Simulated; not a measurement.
## V_B-H (−1) in a 96-atom cell of B (R-3m)

Aim: the structure, spin and electronic states of V_B-H in B (R-3m) with charge −1. The model is a cell of 96 host atoms with 1 B taken out and 1 H put in.

Method: plane-wave PAW DFT, PBEsol; relaxation and single points of a defect supercell at fixed charge in a uniform background.

### 1. The starting structure

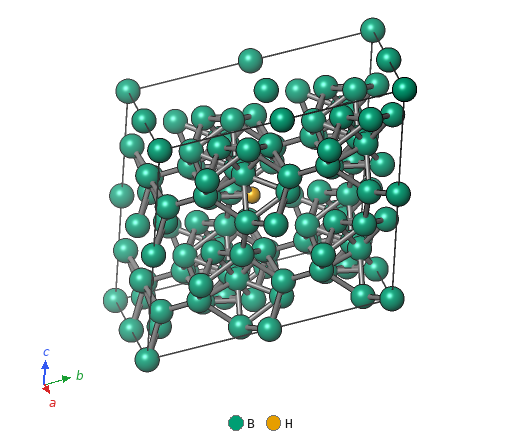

The starting structure, seen slightly off an axis (boron teal, hydrogen orange). Bonds to atoms that aren't drawn are left out. Some periodic images of atoms are drawn too.

The cell holds 96 atoms: 95 B and 1 H. Cell: a = 10.057 Å, b = 10.057 Å, c = 10.057 Å, α = 58.0°, β = 58.0°, γ = 58.0°. It derives from B (space group R-3m). Nearest the centre at fractional (0.611, 0.611, 0.315): H96 at 0.28 Å, B58 at 1.77 Å, B35 at 1.77 Å, B74 at 1.79 Å, B29 at 1.79 Å, B52 at 1.79 Å, B80 at 1.99 Å, B79 at 1.99 Å. The cell carries charge −1.

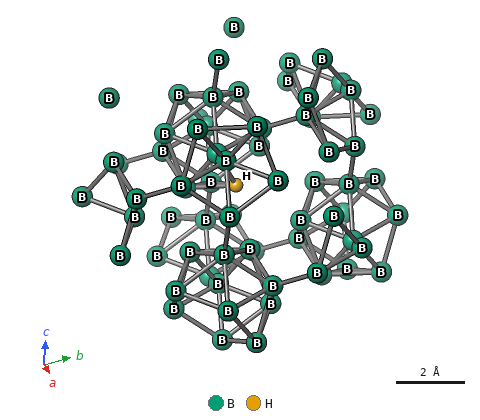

The atoms within 5 Å of the centre. Bonds to atoms that aren't drawn are left out.

The host's dielectric constants go in as inputs: (10.40, 10.40, 7.74) for the electrons alone, (10.58, 10.58, 7.78) with the ions, computed on the host (DFPT, PBEsol).

The cell's shortest repeat is 9.8 Å.

Spin is on, and the cell's moment is fixed at 1 μB.

### 2. Geometry, PBEsol

Each atom starts 0.05 Å or so off its site in a random direction. Forces are taken at one point at (¼, ¼, ¼). The cell holds 1 electron more than the neutral one, with a uniform background that keeps it neutral on the whole. The electron count is odd, so at least one spin is unpaired; this run locks the moment at 1 μB.

qm1_M1.relax/input.yaml reads:

```yaml
crystal:
  lattice:
    - [4.87628785, 2.8153261, 8.33286617]
    - [-4.87628785, 2.8153261, 8.33286617]
    - [0.0, -5.63065221, 8.33286617]
  atoms:
    - { symbol: B, position: [0.00530857, 0.32691151, 0.00530857] }
    - { symbol: B, position: [0.00530857, 0.00530857, 0.32691151] }
    - { symbol: B, position: [0.32691151, 0.00530857, 0.00530857] }
[... 2 atom lines left out ...]
    - { symbol: B, position: [0.49469143, 0.49469143, 0.17308849] }
    - { symbol: B, position: [0.11079417, 0.31490406, 0.11079417] }
[... 1 atom line left out ...]
    - { symbol: B, position: [0.31490406, 0.11079417, 0.11079417] }
[... 3 atom lines left out ...]
    - { symbol: B, position: [0.00530857, 0.32691151, 0.50530857] }
[... 1 atom line left out ...]
    - { symbol: B, position: [0.32691151, 0.00530857, 0.50530857] }
[... 2 atom lines left out ...]
    - { symbol: B, position: [0.49469143, 0.49469143, 0.67308849] }
[... 5 atom lines left out ...]
    - { symbol: B, position: [0.38920583, 0.38920583, 0.68509594] }
[... 1 atom line left out ...]
    - { symbol: B, position: [0.00530857, 0.50530857, 0.32691151] }
[... 2 atom lines left out ...]
    - { symbol: B, position: [0.49469143, 0.67308849, 0.49469143] }
    - { symbol: B, position: [0.49469143, 0.99469143, 0.17308849] }
[... 3 atom lines left out ...]
    - { symbol: B, position: [0.18509594, 0.88920583, 0.38920583] }
    - { symbol: B, position: [0.38920583, 0.68509594, 0.38920583] }
    - { symbol: B, position: [0.38920583, 0.88920583, 0.18509594] }
[... 2 atom lines left out ...]
    - { symbol: B, position: [0.32691151, 0.50530857, 0.50530857] }
[... 1 atom line left out ...]
    - { symbol: B, position: [0.49469143, 0.67308849, 0.99469143] }
[... 1 atom line left out ...]
    - { symbol: B, position: [0.11079417, 0.81490406, 0.61079417] }
[... 1 atom line left out ...]
    - { symbol: B, position: [0.31490406, 0.61079417, 0.61079417] }
[... 4 atom lines left out ...]
    - { symbol: B, position: [0.50530857, 0.00530857, 0.32691151] }
[... 1 atom line left out ...]
    - { symbol: B, position: [0.67308849, 0.49469143, 0.49469143] }
[... 1 atom line left out ...]
    - { symbol: B, position: [0.99469143, 0.49469143, 0.17308849] }
[... 3 atom lines left out ...]
    - { symbol: B, position: [0.68509594, 0.38920583, 0.38920583] }
    - { symbol: B, position: [0.88920583, 0.18509594, 0.38920583] }
    - { symbol: B, position: [0.88920583, 0.38920583, 0.18509594] }
    - { symbol: B, position: [0.50530857, 0.32691151, 0.50530857] }
[... 2 atom lines left out ...]
    - { symbol: B, position: [0.67308849, 0.49469143, 0.99469143] }
[... 2 atom lines left out ...]
    - { symbol: B, position: [0.61079417, 0.31490406, 0.61079417] }
[... 1 atom line left out ...]
    - { symbol: B, position: [0.81490406, 0.11079417, 0.61079417] }
[... 3 atom lines left out ...]
    - { symbol: B, position: [0.50530857, 0.82691151, 0.00530857] }
    - { symbol: B, position: [0.50530857, 0.50530857, 0.32691151] }
    - { symbol: B, position: [0.82691151, 0.50530857, 0.00530857] }
[... 3 atom lines left out ...]
    - { symbol: B, position: [0.61079417, 0.81490406, 0.11079417] }
    - { symbol: B, position: [0.81490406, 0.61079417, 0.11079417] }
    - { symbol: B, position: [0.68509594, 0.88920583, 0.38920583] }
    - { symbol: B, position: [0.88920583, 0.68509594, 0.38920583] }
    - { symbol: B, position: [0.88920583, 0.88920583, 0.18509594] }
    - { symbol: B, position: [0.50530857, 0.82691151, 0.50530857] }
    - { symbol: B, position: [0.50530857, 0.50530857, 0.82691151] }
    - { symbol: B, position: [0.82691151, 0.50530857, 0.50530857] }
    - { symbol: B, position: [0.67308849, 0.99469143, 0.99469143] }
    - { symbol: B, position: [0.99469143, 0.67308849, 0.99469143] }
[... 4 atom lines left out ...]
    - { symbol: B, position: [0.68509594, 0.88920583, 0.88920583] }
    - { symbol: B, position: [0.88920583, 0.68509594, 0.88920583] }
[... 1 atom line left out ...]
    - { symbol: H, position: [0.621658, 0.576331, 0.327193] }
  host:
    repeats: [2, 2, 2]
    atoms:
      - { symbol: B, position: [0.01061714, 0.65382302, 0.01061714] }
      - { symbol: B, position: [0.01061714, 0.01061714, 0.65382302] }
      # ... 10 more atoms of the perfect host
total_charge: -1
basis:
  ecutwfc: 420
  xc_grid: 2
hamiltonian:
  xc: pbesol
  pseudopotentials: { kind: paw, paw: { folder: soft_1 }, xc_functional: pbe }
kpoints:
  mp_grid: { grid: [1, 1, 1], shift: [0.25, 0.25, 0.25] }
magnetization:
  spin_polarized: true
  initial_magnetization: 1
  spin_locking: { lock_magnetization: hard }
scf:
  occupations: { method: fixed }
  max_iter: 80
output:
  forces: true
  charged_corrections:
    epsilon: [10.4, 10.4, 7.74]
    static_epsilon: [10.58, 10.58, 7.78]
    defect_position: [0.610794, 0.610794, 0.314904]
relax:
  f_tol: 0.02
  max_steps: 80
  random_displacement: { amplitude: 0.05, seed: 5696 }
checkpoint:
  write: "../qm1_M1.relax.run"
  compress: false
  write_wavefunctions: true
  write_every: 100000
```

The run is started by

```console
dft run input.yaml --threads 4 --pin off --max-ram 7536MiB --backend cpu --events-out ev --progress --plain --runs-dir out
```

Numbers of over 12 decimals in the logs are rounded to 6 here.

What it wrote:

```text
[... repeated set-up lines and file paths are left out, and long positions are rounded to six places ...]
Engine: dft, aarch64-unknown-linux-gnu
Pseudopotentials: kind: paw
Pseudopotential: B, paw, valence charge 3, recommended cutoff 420 eV (normal), soft_1/B.paw
Pseudopotential: H, paw, valence charge 1, recommended cutoff 420 eV (normal), soft_1/H.paw
Functional definition: PBEsol
  exchange = pbesol_x
  correlation = pbesol_c
Crystal: 96 atoms, lattice volume = 686.379 Å³
Basis set: ecut = 420 eV, 13449 PW (Γ), exchange–correlation on 144×144×144 points (8 copies of the dense FFT grid, shifted against one another)
Bands: 240, of which v1, the nominal top of the filled ones, is band 144 counted from 1 (143 counted from 0)
Symmetry: 1 space group operations
k-points: 1
Non-local potential: B, projectors of the file, l = 0: 2, l = 1: 2, l = 2: 1
Non-local potential: H, projectors of the file, l = 0: 2, l = 1: 1
PAW form: soft (Blöchl's): semilocal exchange-correlation on the pseudo side does not see the compensation charge
PAW frozen core: B, regenerated for the run's functional, and the local potential with it (the file was generated under x = pbe(κ = 0.804, μ = 0.219515), c = pbe(β = 0.066725))
PAW one-centre angular grid: B, 110 points (default); XC on 64 Gauss nodes
PAW one-centre angular grid: H, 110 points (default); XC on 64 Gauss nodes
Initial density: superposition of atomic densities (chi_scale 0.1, normalization cell)
Starting moments: Σ|m| = 1 μB on 96 of 96 sites
Initial wavefunctions: pseudopotential atomic-orbital guess
Functional: x = pbesol(κ = 0.804, μ = 0.123457), c = pbesol(β = 0.046)
SCF iter   1: F=—  HF=-14536.912129 eV  |F-HF|=—  |Δ(HF+E_count)|=         —  Δρ=4.72e-2 (↑4.72e-2 ↓4.70e-2)  dr2=9.21e1  dr2_m=2.64e-2  M=1.000 μB ∫|m|=1.002 μB  β_m=0.30  ethr=3.10e-3  ⟨swp⟩=4.0  Hψ=1968  notcnv=0  defer=186
preconditioner: auto → Resta (q_TF=auto, 2.359 Å⁻¹)  ε∞=4.5  [insulator: Δε(μ)=0.782 eV  Ē_g=12.916 eV  n_scr=168 (ndim 8)  ℏωp=24.0 eV  f_vac=0.000  ε∞_Penn≈4.5]
spin=Collinear: Resta preconditioning applied to the charge; magnetization (m = ρ↑ − ρ↓) channel mixes plain (no charge-response kernel on spin).
SCF iter   2: F=—  HF=-14519.817633 eV  |F-HF|=—  |Δ(HF+E_count)|=    1.71e1  Δρ=3.33e-2 (↑3.33e-2 ↓3.31e-2)  dr2=4.42e1  dr2_m=1.52e-2  M=1.000 μB ∫|m|=1.013 μB  β_m=0.64  ethr=3.10e-3  ⟨swp⟩=2.0  Hψ=704  notcnv=0  defer=180
SCF iter   3: F=—  HF=-14503.863287 eV  |F-HF|=—  |Δ(HF+E_count)|=    1.60e1  Δρ=3.91e-3 (↑3.91e-3 ↓3.83e-3)  dr2=5.81e-1  dr2_m=2.94e-4  M=1.000 μB ∫|m|=1.088 μB  β_m=0.78  ethr=3.10e-3  ⟨swp⟩=3.0  Hψ=612  notcnv=0  defer=184
SCF iter   4: F=—  HF=-14503.737606 eV  |F-HF|=—  |Δ(HF+E_count)|=   1.26e-1  Δρ=9.48e-4 (↑9.46e-4 ↓9.48e-4)  dr2=4.38e-2  dr2_m=1.14e-5  M=1.000 μB ∫|m|=1.102 μB  β_m=0.87  ethr=2.02e-4  ⟨swp⟩=2.0  Hψ=707  notcnv=0  defer=189
SCF iter   5: F=—  HF=-14503.745084 eV  |F-HF|=—  |Δ(HF+E_count)|=   7.48e-3  Δρ=3.37e-4 (↑3.23e-4 ↓3.37e-4)  dr2=8.85e-3  dr2_m=6.51e-6  M=1.000 μB ∫|m|=1.106 μB  β_m=0.87  ethr=1.52e-5  ⟨swp⟩=2.0  Hψ=565  notcnv=0  defer=189
SCF iter   6: F=—  HF=-14503.746037 eV  |F-HF|=—  |Δ(HF+E_count)|=   9.53e-4  Δρ=1.21e-4 (↑1.21e-4 ↓1.20e-4)  dr2=7.92e-4  dr2_m=2.03e-7  M=1.000 μB ∫|m|=1.106 μB  β_m=0.93  ethr=3.08e-6  ⟨swp⟩=2.0  Hψ=459  notcnv=0  defer=189
SCF iter   7: F=—  HF=-14503.746313 eV  |F-HF|=—  |Δ(HF+E_count)|=   2.76e-4  Δρ=3.14e-5 (↑3.12e-5 ↓3.14e-5)  dr2=6.81e-5  dr2_m=2.64e-8  M=1.000 μB ∫|m|=1.105 μB  β_m=0.92  ethr=2.76e-7  ⟨swp⟩=2.0  Hψ=563  notcnv=0  defer=189
SCF iter   8: F=-14503.746325 eV  HF=-14503.746327 eV  |F-HF|=2.53e-6  |Δ(HF+E_count)|=   1.41e-5  Δρ=9.87e-6 (↑9.78e-6 ↓9.87e-6)  dr2=6.61e-6  dr2_m=1.04e-9  M=1.000 μB ∫|m|=1.105 μB  ethr=3.48e-9  ⟨swp⟩=4.0  Hψ=1205  notcnv=0
SCF 1 converged in 8 iterations: F = -14503.746325 eV  dr2 = 6.61e-6
  greatest PAW one-centre occupation: 0.556 electrons in one spin orbital (limit 2), on the B atom at site 60 (counted from 0), in its partial waves of l = 0
relax step   1: F+E_penalty+E_count = -14503.74632488 eV  Δ(F+E_penalty+E_count) = +0.000e0 eV  max|allowed force component| = 2.349e0 eV/Å  Δτ_max = 0.0000 Å  (8 SCF iters, dr2 threshold 1.00e-5 eV, accepted)
[... the SCF cycles and remarks between the steps are left out from here to the last step ...]
relax step   2: F+E_penalty+E_count = -14505.75262472 eV  Δ(F+E_penalty+E_count) = -2.006e0 eV  max|allowed force component| = 1.282e0 eV/Å  Δτ_max = 0.1097 Å  (5 SCF iters, dr2 threshold 1.00e-4 eV, accepted)
relax step   3: F+E_penalty+E_count = -14506.56386204 eV  Δ(F+E_penalty+E_count) = -8.112e-1 eV  max|allowed force component| = 6.286e-1 eV/Å  Δτ_max = 0.1922 Å  (5 SCF iters, dr2 threshold 1.00e-4 eV, accepted)
relax step   4: F+E_penalty+E_count = -14506.60020170 eV  Δ(F+E_penalty+E_count) = -3.634e-2 eV  max|allowed force component| = 2.107e-1 eV/Å  Δτ_max = 0.0473 Å  (4 SCF iters, dr2 threshold 9.50e-5 eV, accepted)
relax step   5: F+E_penalty+E_count = -14506.61239013 eV  Δ(F+E_penalty+E_count) = -1.219e-2 eV  max|allowed force component| = 2.949e-1 eV/Å  Δτ_max = 0.0314 Å  (5 SCF iters, dr2 threshold 4.99e-6 eV, accepted)
relax step   6: F+E_penalty+E_count = -14506.70894616 eV  Δ(F+E_penalty+E_count) = -9.656e-2 eV  max|allowed force component| = 6.756e-1 eV/Å  Δτ_max = 0.1973 Å  (6 SCF iters, dr2 threshold 9.77e-6 eV, accepted)
relax step   7: F+E_penalty+E_count = -14506.78885715 eV  Δ(F+E_penalty+E_count) = -7.991e-2 eV  max|allowed force component| = 4.255e-1 eV/Å  Δτ_max = 0.1952 Å  (5 SCF iters, dr2 threshold 1.00e-4 eV, accepted)
relax step   8: F+E_penalty+E_count = -14506.87919642 eV  Δ(F+E_penalty+E_count) = -9.034e-2 eV  max|allowed force component| = 5.105e-1 eV/Å  Δτ_max = 0.1619 Å  (5 SCF iters, dr2 threshold 7.18e-5 eV, accepted)
relax step   9: F+E_penalty+E_count = -14506.97077398 eV  Δ(F+E_penalty+E_count) = -9.158e-2 eV  max|allowed force component| = 5.191e-1 eV/Å  Δτ_max = 0.2000 Å  (5 SCF iters, dr2 threshold 1.00e-4 eV, accepted)
relax step  10: F+E_penalty+E_count = -14507.03731646 eV  Δ(F+E_penalty+E_count) = -6.654e-2 eV  max|allowed force component| = 5.341e-1 eV/Å  Δτ_max = 0.1952 Å  (5 SCF iters, dr2 threshold 1.00e-4 eV, accepted)
relax step  11: F+E_penalty+E_count = -14507.06307017 eV  Δ(F+E_penalty+E_count) = -2.575e-2 eV  max|allowed force component| = 3.253e-1 eV/Å  Δτ_max = 0.0808 Å  (5 SCF iters, dr2 threshold 1.00e-4 eV, accepted)
relax step  12: F+E_penalty+E_count = -14507.01422871 eV  Δ(F+E_penalty+E_count) = +4.884e-2 eV  max|allowed force component| = 6.123e-1 eV/Å  Δτ_max = 0.0551 Å  (5 SCF iters, dr2 threshold 3.93e-5 eV, rejected (line search))
relax step  13: F+E_penalty+E_count = -14507.08190456 eV  Δ(F+E_penalty+E_count) = -1.883e-2 eV  max|allowed force component| = 4.171e-2 eV/Å  Δτ_max = 0.0227 Å  (7 SCF iters, accepted)
SCF iter   1: F=—  HF=-14507.082411 eV  |F-HF|=—  |Δ(HF+E_count)|=         —  Δρ=1.25e-4 (↑1.21e-4 ↓1.25e-4)  dr2=4.95e-4  dr2_m=8.37e-7  M=1.000 μB ∫|m|=1.109 μB  β_m=0.30  ethr=2.14e-6  ⟨swp⟩=4.0  Hψ=893  notcnv=0  defer=189
SCF iter   2: F=—  HF=-14507.082331 eV  |F-HF|=—  |Δ(HF+E_count)|=   7.93e-5  Δρ=8.42e-5 (↑8.14e-5 ↓8.42e-5)  dr2=1.84e-4  dr2_m=4.29e-7  M=1.000 μB ∫|m|=1.109 μB  β_m=0.56  ethr=1.72e-7  ⟨swp⟩=1.0  Hψ=496  notcnv=0  defer=176
SCF iter   3: F=—  HF=-14507.082254 eV  |F-HF|=—  |Δ(HF+E_count)|=   7.72e-5  Δρ=1.39e-5 (↑1.37e-5 ↓1.39e-5)  dr2=3.58e-6  dr2_m=2.46e-8  M=1.000 μB ∫|m|=1.109 μB  β_m=0.67  ethr=6.39e-8  ⟨swp⟩=2.0  Hψ=576  notcnv=0  defer=176
SCF iter   4: F=—  HF=-14507.082456 eV  |F-HF|=—  |Δ(HF+E_count)|=   2.02e-4  Δρ=2.07e-6 (↑2.07e-6 ↓2.07e-6)  dr2=1.35e-7  dr2_m=1.48e-9  M=1.000 μB ∫|m|=1.109 μB  β_m=0.74  ethr=1.25e-9  ⟨swp⟩=2.0  Hψ=577  notcnv=0  defer=176
SCF iter   5: F=-14507.082456 eV  HF=-14507.082456 eV  |F-HF|=3.05e-9  |Δ(HF+E_count)|=   6.88e-9  Δρ=6.04e-7 (↑6.04e-7 ↓5.92e-7)  dr2=1.53e-8  dr2_m=1.32e-10  M=1.000 μB ∫|m|=1.109 μB  ethr=3.48e-11  ⟨swp⟩=3.0  Hψ=1062  notcnv=0
SCF 14 converged in 5 iterations: F = -14507.082456 eV  dr2 = 1.53e-8
relax step  14: F+E_penalty+E_count = -14507.08245639 eV  Δ(F+E_penalty+E_count) = -5.518e-4 eV  max|allowed force component| = 1.465e-2 eV/Å  Δτ_max = 0.0049 Å  (5 SCF iters, accepted)
NSCF: frozen V_eff on 1 k-points
the band table was solved once a step of the walk had ended and its energy, with any forces and stress, was formed, with the checks that follow a solve (2488 applications of the Hamiltonian). They found nothing against the state; [...]
SCF converged after 5 iterations
Magnetization: 1.0000 μB (144.0000 up, 143.0000 down)
Absolute magnetization: 1.1110 μB (∫|ρ↑−ρ↓|, with the PAW one-centre terms)
Spin contamination: 0.0011 ħ² per cell (⟨S²⟩ above its minimum at these occupations)
Per-site moments (μB) at R_I (Å): [(0.00422624, 0.689965), (-0.00138164, 0.686361), (0.00423143, 0.689936), [... 93 left out ...]
Free energy (F): -14507.082456 eV
Harris-Foulkes:  -14507.082456 eV  (|F-HF|=3.05e-9)
Internal energy: -14507.082456 eV  (E = F + TS)
E sigma→0 (E₀):  -14507.082456 eV
Fermi energy:    9.595485 (↑ 9.595485, ↓ 8.750175) eV
--- Per-component energies (eV) ---
  E_band       = 736.528535
  E_kinetic    = 4814.288310
  E_local      = -2617.249811  (includes V_loc(G=0)·N_el)
  E_nonlocal   = 749.655705
  E_hartree    = 878.319816
  E_xc         = -3143.316279
  E_vxc        = -3716.325395  (∫ρ·V_xc dr)
  E_paw        = -7131.048494  (= ΣΔE_a)
  E_vpaw       = -250.479598  (= ΣTr[D̂ρ^β])
  E_aug_tail   = -0.000275  (compensation charges beyond the density's cutoff)
  E_ewald      = -8059.128964
  E_core_change = 1.397536  (= ΣΔE_core)
  E_smearing   = -0.000000  (= −TS)
  E_closure    = -0.000000  (closes the sum)
  E_deformation_potential = -18.850021  (in the stress; not in F)
  Σ components = -14507.082456   (vs F -14507.082456, Δ=0.00e0)
--- Forces (eV/Å), atoms counted from 1 ---
  atom   1  B      0.00001030    -0.00457483    -0.00400854
  atom   2  B      0.00174976     0.00396019     0.00277083
  [... 26 atoms left out ...]
  atom  29  B      0.00566013     0.00633758    -0.00457051
  [... 5 atoms left out ...]
  atom  35  B     -0.00617209    -0.00260677    -0.00281756
  atom  36  B      0.00109679     0.00466795    -0.00000610
  [... 15 atoms left out ...]
  atom  52  B     -0.00199567     0.00052633    -0.01343190
  [... 5 atoms left out ...]
  atom  58  B      0.01447878    -0.00592934    -0.00492013
  [... 1 atom left out ...]
  atom  60  B     -0.00171286     0.00142179    -0.00124932
  [... 13 atoms left out ...]
  atom  74  B      0.00079563    -0.00068767     0.00403725
  [... 4 atoms left out ...]
  atom  79  B     -0.00039115    -0.00338526    -0.00483964
  atom  80  B      0.00025967     0.00486811     0.00080250
  [... 15 atoms left out ...]
  atom  96  H     -0.01187072    -0.00199411     0.00312844
  max |Σ_I F_I| component: 1.42e-5 eV/Å
--- Charged-cell corrections in eV (Makov–Payne, q = -1.000 e, ε = [10.580, 10.580, 7.780]) ---
  F (periodic)     = -14507.082456  (uncorrected; the corrections below are reported, never added to it)
  E_corr1          = +0.245165  (monopole, q²α_M/2ε̄L, of the cell on which ε is isotropic)
  F Makov-Payne    = -14506.837292  (F + E_corr1; no measured alignment; for a localised charge, not one spread in a band: unchecked)
  no potential alignment in this run, which stands beside a crystal: run the host's input off dft write-host-input, and read the two finished runs by dft place-levels (neither reads a slab, a wire or a sheet, whose cell leaves a vacuum)
--- Band table (eV) ---
  k-point 0 ↑: bands = ["-7.1807", "-6.7279", "-6.3705", "-6.3663", [... 232 left out ...] "18.7100", "18.7482", "18.7836", "18.8213"]
  k-point 0 ↓: bands = ["-7.1721", "-6.6989", "-6.3670", "-6.3623", [... 232 left out ...] "18.7260", "18.7626", "18.8028", "18.8425"]
--- Relaxed structure (14 steps of the walk, 13 accepted, 0 SCFs on fresh bases) ---
  F+E_penalty+E_count = -14507.08245639 eV   max|allowed force component| = 1.465e-2 eV/Å
  atoms:
    - { symbol: B, position: [0.000620, 0.328532, 0.008574] }
    - { symbol: B, position: [0.005011, 0.004181, 0.326115] }
    [... 26 atoms left out ...]
    - { symbol: B, position: [0.491704, 0.672132, 0.499026] }
    [... 5 atoms left out ...]
    - { symbol: B, position: [0.384524, 0.687004, 0.387765] }
    - { symbol: B, position: [0.404941, 0.871320, 0.187863] }
    [... 15 atoms left out ...]
    - { symbol: B, position: [0.673035, 0.490836, 0.499147] }
    [... 5 atoms left out ...]
    - { symbol: B, position: [0.687850, 0.383783, 0.387694] }
    [... 1 atom left out ...]
    - { symbol: B, position: [0.872193, 0.404088, 0.187846] }
    [... 13 atoms left out ...]
    - { symbol: B, position: [0.505682, 0.504886, 0.327121] }
    [... 4 atoms left out ...]
    - { symbol: B, position: [0.629462, 0.807552, 0.100474] }
    - { symbol: B, position: [0.808405, 0.628565, 0.100486] }
    [... 15 atoms left out ...]
    - { symbol: H, position: [0.624835, 0.623440, 0.375414] }
```

Run time: 3 min. Hardware: 4 threads of Arm Neoverse V1, shared host; peak memory 2 GiB; 12 min of CPU time.

(Continued in part 2 of 2.)

[Logs are printed without paths, hosts, clocks, repeated set-up lines and the standing remarks that a program may print on its own settings, such as how far it seeks lower states.]

[Hosts, paths, dates, database ids (printed as entryN), source tags and the programs' standing remarks are cut or masked in the printed files.]

[A defect's name tells the site on which it was built; relaxed atoms can leave that site.]

[For some hosts the program warned that the k-mesh of the response run may be too coarse for force constants and the static dielectric constant; such warnings are not shown here.]
